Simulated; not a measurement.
# Magnetic order in a calculation of FeB

FeB, orthorhombic, space group Cmcm (No. 63). Collinear spins, PBE. Red arrows stand for moments up, blue ones for moments down; the arrows' direction in space is only a way to draw them. Other atoms are drawn small. Thin lines mark a cell that repeats in the calculation.

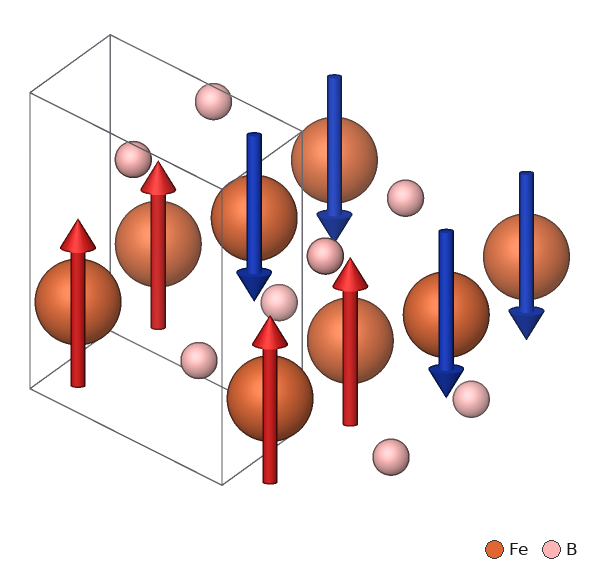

The Fe atoms carry 1.19 μB each, as the program attributes them to the atoms. Counted once each, as many moments point up as down, so the order is antiferromagnetic; the picture shows some atoms more than once. Seen from any one Fe atom, all four Fe at 2.60 Å are antiparallel; both Fe at 2.65 Å are antiparallel; all four Fe at 2.90 Å are parallel. Whether this order is the lowest in energy takes runs of other orders to tell.

Measured cost: 70 s on 2 threads of Intel Xeon Platinum 8259CL at 2.50GHz (Skylake/Cascade Lake), shared host (SCF, PBE, spin-polarised, FeB, 4 atoms, k-mesh 12×12×12, cutoff 420 eV).
